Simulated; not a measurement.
Geometry relaxation, with input and output: ZrSe$_{3}$ (part 1 of 2)

- system: ZrSe$_{3}$ (P2₁/m, 8 atoms in the cell)
- method: DFT PBEsol, scalar-relativistic, plane waves, PAW, no spin polarisation

The structure was made by swapping elements on the sites of another compound; it need not be a known phase. It belongs to a series of runs on one base structure; here: S -> Se on all its sites, cell and atoms relaxed.

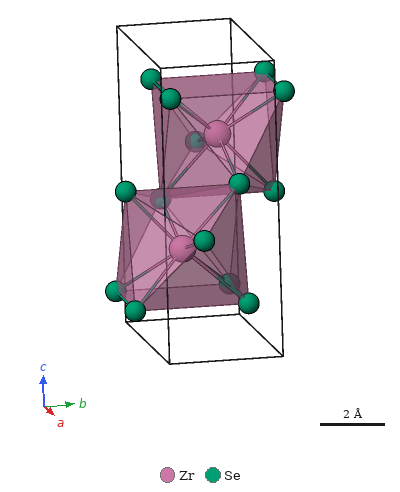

Figure 1. The structure as given in the input (polyhedral view of the cell of the calculation, seen slightly off an axis; polyhedra are completed across the faces of the cell). An atom can appear more than once, as a periodic image.

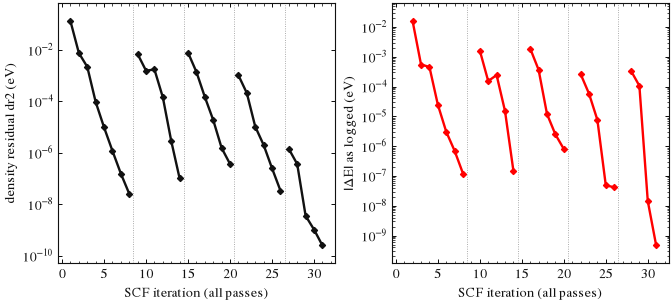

Figure 2. Convergence of the self-consistent field: density residual dr2 and size of the energy change against the SCF iteration. The dotted lines part the SCF passes of the relaxation: geometry steps, rejected trials and re-solves on a re-selected basis. The 5 passes take 5 to 8 iterations each, 31 in all.

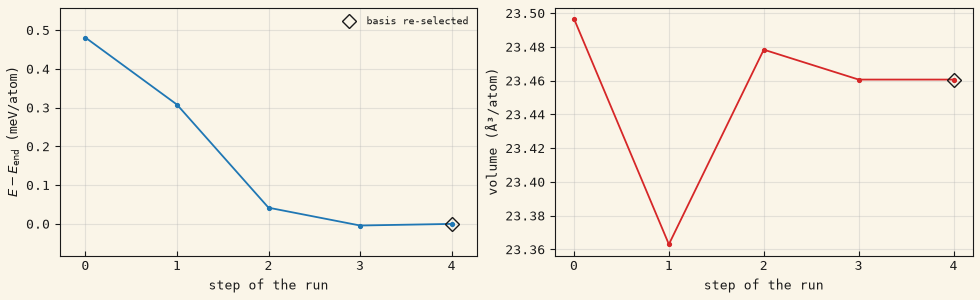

Figure 3. Progress of the relaxation, step by step (the first geometry is step 0 here and step 1 in the log).

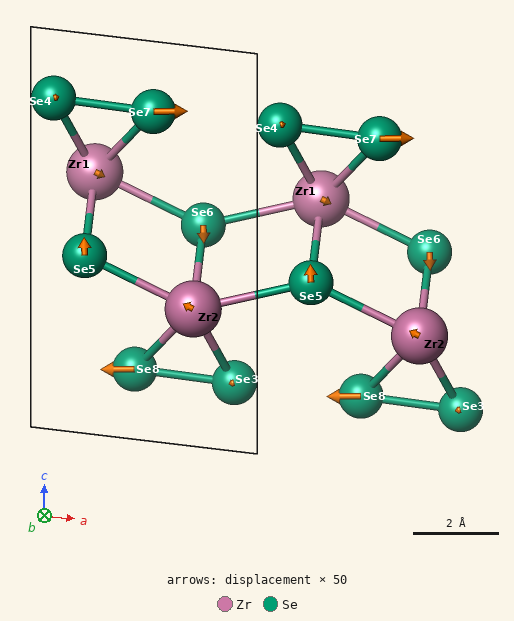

Figure 4. The starting structure with the displacements (without the part carried along by the change of the cell) as orange arrows, magnified 50 times (ball-and-stick view of the cell of the calculation, repeated 2 × 1 × 1, along the b axis). The largest moves relative to the cell, 0.016 Å, are those of Se7 and Se8. By element the largest moves are Se 0.016 Å, Zr 0.006 Å. The volume changes by −0.2 %, with a 5.387 → 5.354 Å (−0.6 %), b 3.716 → 3.721 Å (+0.1 %), c 9.457 → 9.491 Å (+0.4 %), β 96.8° → 97.0°. Distances before and after: Zr1–Se6 2.857 → 2.844 Å, Zr1–Se4 2.726 → 2.733 Å, Zr1–Se7 2.718 → 2.724 Å. The space group stays P2_1/m (No. 11). The energy falls by 0.5 meV per atom in 3 geometry steps. Largest force component: 0.1 eV/Å at the start, 0.0078 eV/Å at the end. The pressure goes from −0.06 to −0.02 GPa. A last SCF at the same geometry on a re-selected plane-wave basis shifts the energy by +0.0 meV per atom. (Atoms are counted from 1 in the order of the input.)

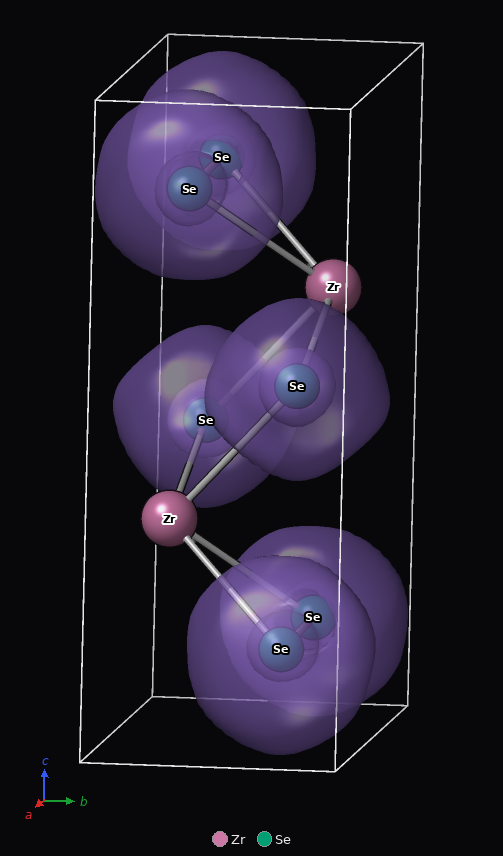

Figure 5. Isosurface of the ELF at 0.65 (purple), seen slightly off an axis. Core shells and regions of very low density are left out. Sticks mark near contacts. The outline is the cell set on symmetry axes. Along the contacts the grid gives the following. Se–Se (2.37 Å): the ELF peaks at about 0.60 between the atoms. Zr–Se (2.72 Å): the ELF is about 0.45 at the midpoint. The fields are those of the smooth PAW valence density.

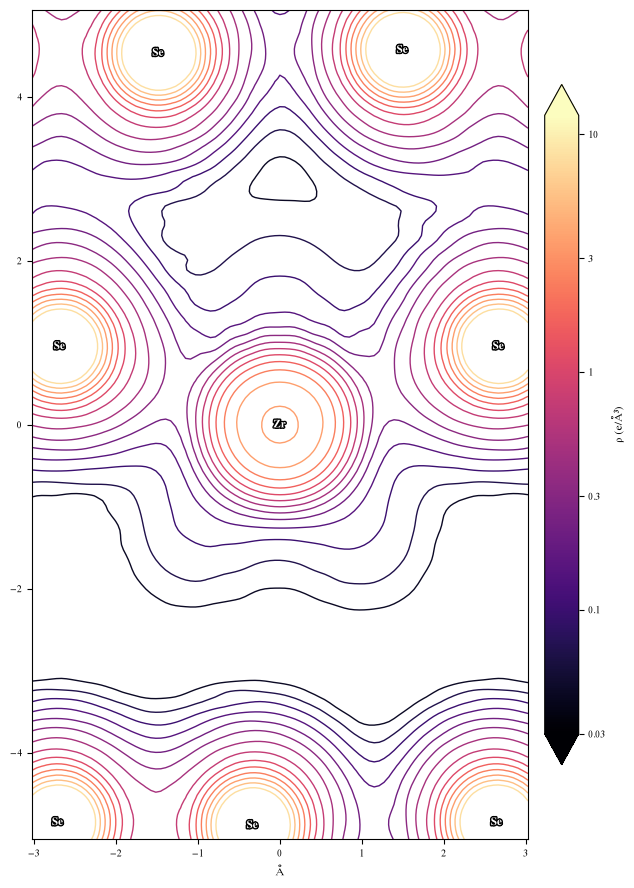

Figure 6. Valence pseudo-density on the (010) plane of the conventional cell. Se–Se (2.37 Å): ρ is about 0.61 e/Å³ halfway. Zr–Se (2.84 Å): ρ at the midpoint is about 0.29 e/Å³. Away from the nuclei the density in this plane falls to 0.01 e/Å³ at its lowest.

The input that produced these results follows, with the program's output.

Input file:
```yaml
crystal:
  lattice:
    - [5.3865908991, 0.0, 0.0323691653]
    - [0.0, 3.716284949, 0.0]
    - [-1.1782603111, 0.0, 9.3830971227]
  atoms:
    - { symbol: Zr, position: [0.2825861894, 0.75, 0.6567002222] }
    - { symbol: Zr, position: [0.7174138106, 0.25, 0.3432997778] }
    - { symbol: Se, position: [0.8991374866, 0.75, 0.1714194094] }
    - { symbol: Se, position: [0.1008625134, 0.25, 0.8285805906] }
    - { symbol: Se, position: [0.2379784487, 0.25, 0.4440198492] }
    - { symbol: Se, position: [0.7620215513, 0.75, 0.5559801508] }
    - { symbol: Se, position: [0.5409843569, 0.25, 0.8245678885] }
    - { symbol: Se, position: [0.4590156431, 0.75, 0.1754321115] }
basis:
  ecutwfc: 420
kpoints:
  mp_grid: { grid: [8, 10, 4] }
hamiltonian:
  xc: pbesol
scf:
  occupations: { method: gaussian, width: 0.01 }
output:
  forces: true
  stress: true
  eigenvalues: true
  write_density: true
  write_potential: true
  elf: true
  volumetric_format: npy
relax:
  adjacent_minimum: "off"
  f_tol: 0.01
  max_steps: 60
  cell: { stress_tol: 0.1 }
```

Launch command:
```bash
dft run input.yaml --threads 2 --pin off --max-ram 5120MiB --backend cpu --events-out ev --progress --plain --runs-dir out
```

The program's output:
```
Engine: dft, aarch64-unknown-linux-gnu
Pseudopotentials: kind: paw
Pseudopotential: Zr, paw, valence charge 12, recommended cutoff 420 eV (normal), Zr.paw
Pseudopotential: Se, paw, valence charge 16, recommended cutoff 420 eV (normal), Se.paw
Functional definition: PBEsol
  exchange = pbesol_x
  correlation = pbesol_c
Crystal: 8 atoms, lattice volume = 187.974 Å³
Basis set: ecut = 420 eV, 3659 PW (Γ), exchange–correlation on 80×50×128 points (8 copies of the dense FFT grid, shifted against one another)
Bands: 72, of which v1, the nominal top of the filled ones, is band 60 counted from 1 (59 counted from 0)
Symmetry: 4 space group operations
Space group: P21/m (ITA 11), of the structure as read, at distance tolerance 5.7e-5 Å
k-points: 108 of 320
Non-local potential: Zr, projectors of the file, l = 0: 3, l = 1: 2, l = 2: 2, l = 3: 2
Non-local potential: Se, projectors of the file, l = 0: 2, l = 1: 2, l = 2: 3, l = 3: 1
PAW form: soft (Blöchl's): semilocal exchange-correlation on the pseudo side does not see the compensation charge
PAW frozen core: Zr, regenerated for the run's functional, and the local potential with it (the file was generated under x = pbe(κ = 0.804, μ = 0.2195149727645171), c = pbe(β = 0.06672455060314922))
PAW frozen core: Se, regenerated for the run's functional, and the local potential with it (the file was generated under x = pbe(κ = 0.804, μ = 0.2195149727645171), c = pbe(β = 0.06672455060314922))
PAW one-centre angular grid: Zr, 590 points (default); XC on 64 Gauss nodes
PAW one-centre angular grid: Se, 590 points (default); XC on 64 Gauss nodes
Initial density: superposition of atomic densities (neutral atoms: chi_scale 0, normalization atom), corrected by the library's trained network
Initial wavefunctions: pseudopotential atomic-orbital guess
Functional: x = pbesol(κ = 0.804, μ = 0.12345679012345678), c = pbesol(β = 0.046)
SCF iter   1: F=—  HF=-40811.243820 eV  |F-HF|=—  |Δ(HF+E_count)|=         —  Δρ=4.79e-3  dr2=1.29e-1  ethr=1.77e-3  ⟨swp⟩=6.1  Hψ=28083  notcnv=0  defer=44
preconditioner: auto → Resta (q_TF=auto, 2.532 Å⁻¹)  ε∞=5.4  [insulator: Δε(μ)=0.168 eV  Ē_g=8.581 eV  σ=0.010 eV  W_gap=1.00  n_scr=56 (ndim 8)  ℏωp=18.0 eV  f_vac=0.064  D(μ)=0.00/eV (n_scr^D=0)  ε∞_Penn≈5.4]
SCF iter   2: F=—  HF=-40811.228223 eV  |F-HF|=—  |Δ(HF+E_count)|=   1.56e-2  Δρ=2.30e-3  dr2=7.49e-3  ethr=1.08e-4  ⟨swp⟩=2.0  Hψ=9860  notcnv=0  defer=528
SCF iter   3: F=—  HF=-40811.228770 eV  |F-HF|=—  |Δ(HF+E_count)|=   5.48e-4  Δρ=1.20e-3  dr2=2.18e-3  ethr=6.24e-6  ⟨swp⟩=2.0  Hψ=9696  notcnv=0  defer=528
SCF iter   4: F=—  HF=-40811.229227 eV  |F-HF|=—  |Δ(HF+E_count)|=   4.57e-4  Δρ=1.97e-4  dr2=9.44e-5  ethr=1.82e-6  ⟨swp⟩=2.0  Hψ=10215  notcnv=0  defer=528
SCF iter   5: F=—  HF=-40811.229252 eV  |F-HF|=—  |Δ(HF+E_count)|=   2.48e-5  Δρ=5.77e-5  dr2=9.68e-6  ethr=7.87e-8  ⟨swp⟩=2.0  Hψ=13557  notcnv=0  defer=528
SCF iter   6: F=—  HF=-40811.229255 eV  |F-HF|=—  |Δ(HF+E_count)|=   3.05e-6  Δρ=2.22e-5  dr2=1.18e-6  ethr=8.07e-9  ⟨swp⟩=2.0  Hψ=13598  notcnv=0  defer=528
SCF iter   7: F=—  HF=-40811.229256 eV  |F-HF|=—  |Δ(HF+E_count)|=   6.97e-7  Δρ=7.13e-6  dr2=1.55e-7  ethr=9.87e-10  ⟨swp⟩=2.0  Hψ=13421  notcnv=0  defer=528
SCF iter   8: F=-40811.229256 eV  HF=-40811.229256 eV  |F-HF|=1.65e-8  |Δ(HF+E_count)|=   1.20e-7  Δρ=2.85e-6  dr2=2.55e-8  ethr=8.33e-11  ⟨swp⟩=12.4  Hψ=53426  notcnv=0
SCF 1 converged in 8 iterations: F = -40811.229256 eV  dr2 = 2.55e-8
  Residual-converged pass: ⟨swp⟩=1.0  Hψ=8209  notcnv=0  max |occ|·‖R‖ = 7.1e-9 eV (tolerance 1.0e-8 eV)  dr2=2.55e-8  dr2_onsite=2.31e-8  max |Δocc| = 5.1e-12
  greatest PAW one-centre occupation: 1.000 electrons in one spin orbital (limit 2), on the Se atom at site 7 (counted from 0), in its partial waves of l = 2
relax step   1: F+E_penalty+E_count = -40811.22925578 eV  Δ(F+E_penalty+E_count) = +0.000e0 eV  max|allowed force component| = 1.032e-1 eV/Å  Δτ_max = 0.0000 Å  P = -0.059 GPa  Ω = 187.974 Å³  (8 SCF iters, dr2 threshold 1.00e-7 eV, accepted)
Crystal: 8 atoms, lattice volume = 186.904 Å³
Basis set: ecut = 420 eV, 3643 PW (Γ), exchange–correlation on 80×50×128 points (8 copies of the dense FFT grid, shifted against one another)
Initial density: handed on by an earlier stage of this run
Initial wavefunctions: those handed on with the density
iter 1 solved again at ethr=5.51e-6 eV; its pass at ethr=3.10e-3 eV (dr2=6.61e-3 eV) is discarded
SCF iter   1: F=—  HF=-40811.232670 eV  |F-HF|=—  |Δ(HF+E_count)|=         —  Δρ=1.77e-3  dr2=6.80e-3  ethr=5.51e-6  ⟨swp⟩=3.0  Hψ=37952  notcnv=0
preconditioner: auto → Resta (q_TF=auto, 2.534 Å⁻¹)  ε∞=5.4  [insulator: Δε(μ)=0.021 eV  Ē_g=8.630 eV  σ=0.010 eV  W_gap=0.85  n_scr=54 (ndim 8)  ℏωp=18.0 eV  f_vac=0.053  D(μ)=0.32/eV (n_scr^D=0)  ε∞_Penn≈5.4]
SCF iter   2: F=—  HF=-40811.231051 eV  |F-HF|=—  |Δ(HF+E_count)|=   1.62e-3  Δρ=9.43e-4  dr2=1.54e-3  ethr=5.51e-6  ⟨swp⟩=2.1  Hψ=10589  notcnv=0
preconditioner: auto → LDOS  [insulator: Δε(μ)=0.013 eV  Ē_g=8.631 eV  σ=0.010 eV  W_gap=0.62  n_scr=54 (ndim 8)  ℏωp=18.0 eV  f_vac=0.053  D(μ)=0.71/eV (n_scr^D=2)  ε∞_Penn≈5.4  β→1.0]
SCF iter   3: F=—  HF=-40811.230898 eV  |F-HF|=—  |Δ(HF+E_count)|=   1.53e-4  Δρ=4.47e-4  dr2=1.72e-3  ethr=1.29e-6  ⟨swp⟩=3.1  Hψ=15559  notcnv=0
SCF iter   4: F=—  HF=-40811.230655 eV  |F-HF|=—  |Δ(HF+E_count)|=   2.43e-4  Δρ=1.61e-4  dr2=1.42e-4  ethr=1.29e-6  ⟨swp⟩=2.0  Hψ=10755  notcnv=0
SCF iter   5: F=—  HF=-40811.230640 eV  |F-HF|=—  |Δ(HF+E_count)|=   1.51e-5  Δρ=3.27e-5  dr2=2.85e-6  ethr=1.18e-7  ⟨swp⟩=2.0  Hψ=9464  notcnv=0
SCF iter   6: F=-40811.230640 eV  HF=-40811.230640 eV  |F-HF|=3.90e-8  |Δ(HF+E_count)|=   1.49e-7  Δρ=7.26e-6  dr2=1.00e-7  ethr=6.67e-10  ⟨swp⟩=10.1  Hψ=63524  notcnv=0
SCF 2 converged in 6 iterations: F = -40811.230640 eV  dr2 = 1.00e-7
relax step   2: F+E_penalty+E_count = -40811.23064012 eV  Δ(F+E_penalty+E_count) = -1.384e-3 eV  max|allowed force component| = 1.049e-1 eV/Å  Δτ_max = 0.0240 Å  P = -0.033 GPa  Ω = 186.904 Å³  energy of the carried Pulay correction = +1.298e-4 eV  (6 SCF iters, dr2 threshold 8.00e-7 eV, accepted)
Crystal: 8 atoms, lattice volume = 187.827 Å³
Basis set: ecut = 420 eV, 3663 PW (Γ), exchange–correlation on 80×50×128 points (8 copies of the dense FFT grid, shifted against one another)
iter 1 solved again at ethr=6.73e-6 eV; its pass at ethr=3.10e-3 eV (dr2=8.08e-3 eV) is discarded
SCF iter   1: F=—  HF=-40811.235007 eV  |F-HF|=—  |Δ(HF+E_count)|=         —  Δρ=1.80e-3  dr2=7.74e-3  ethr=6.73e-6  ⟨swp⟩=2.9  Hψ=28269  notcnv=0
preconditioner: auto → Resta (q_TF=auto, 2.532 Å⁻¹)  ε∞=5.3  [insulator: Δε(μ)=0.045 eV  Ē_g=8.634 eV  σ=0.010 eV  W_gap=1.00  n_scr=54 (ndim 8)  ℏωp=18.0 eV  f_vac=0.063  D(μ)=0.01/eV (n_scr^D=0)  ε∞_Penn≈5.3]
SCF iter   2: F=—  HF=-40811.233122 eV  |F-HF|=—  |Δ(HF+E_count)|=   1.89e-3  Δρ=8.96e-4  dr2=1.37e-3  ethr=6.45e-6  ⟨swp⟩=2.0  Hψ=10702  notcnv=0
SCF iter   3: F=—  HF=-40811.232755 eV  |F-HF|=—  |Δ(HF+E_count)|=   3.66e-4  Δρ=2.08e-4  dr2=1.47e-4  ethr=1.14e-6  ⟨swp⟩=2.2  Hψ=14683  notcnv=0
SCF iter   4: F=—  HF=-40811.232767 eV  |F-HF|=—  |Δ(HF+E_count)|=   1.20e-5  Δρ=9.40e-5  dr2=1.86e-5  ethr=1.23e-7  ⟨swp⟩=2.0  Hψ=10092  notcnv=0
SCF iter   5: F=—  HF=-40811.232770 eV  |F-HF|=—  |Δ(HF+E_count)|=   2.48e-6  Δρ=2.20e-5  dr2=1.53e-6  ethr=1.55e-8  ⟨swp⟩=2.0  Hψ=14001  notcnv=0
SCF iter   6: F=-40811.232769 eV  HF=-40811.232769 eV  |F-HF|=1.07e-7  |Δ(HF+E_count)|=   8.04e-7  Δρ=9.57e-6  dr2=3.67e-7  ethr=5.73e-10  ⟨swp⟩=10.0  Hψ=67891  notcnv=0
SCF 3 converged in 6 iterations: F = -40811.232769 eV  dr2 = 3.67e-7
  greatest PAW one-centre occupation: 1.000 electrons in one spin orbital (limit 2), on the Se atom at site 3 (counted from 0), in its partial waves of l = 2
relax step   3: F+E_penalty+E_count = -40811.23276915 eV  Δ(F+E_penalty+E_count) = -2.129e-3 eV  max|allowed force component| = 3.598e-2 eV/Å  Δτ_max = 0.0246 Å  P = +0.064 GPa  Ω = 187.827 Å³  energy of the carried Pulay correction = +1.772e-5 eV  (6 SCF iters, dr2 threshold 6.88e-7 eV, accepted)
Crystal: 8 atoms, lattice volume = 187.685 Å³
Basis set: ecut = 420 eV, 3647 PW (Γ), exchange–correlation on 80×50×128 points (8 copies of the dense FFT grid, shifted against one another)
iter 1 solved again at ethr=8.53e-7 eV; its pass at ethr=3.10e-3 eV (dr2=1.02e-3 eV) is discarded
```

Time and hardware: the PBEsol cell relaxation behind this (8 atoms in its input) took 3.5 min of wall time on 2 threads of Arm Neoverse V2, with a peak memory of 1.2 GiB. The host was shared, and the program was a development build.
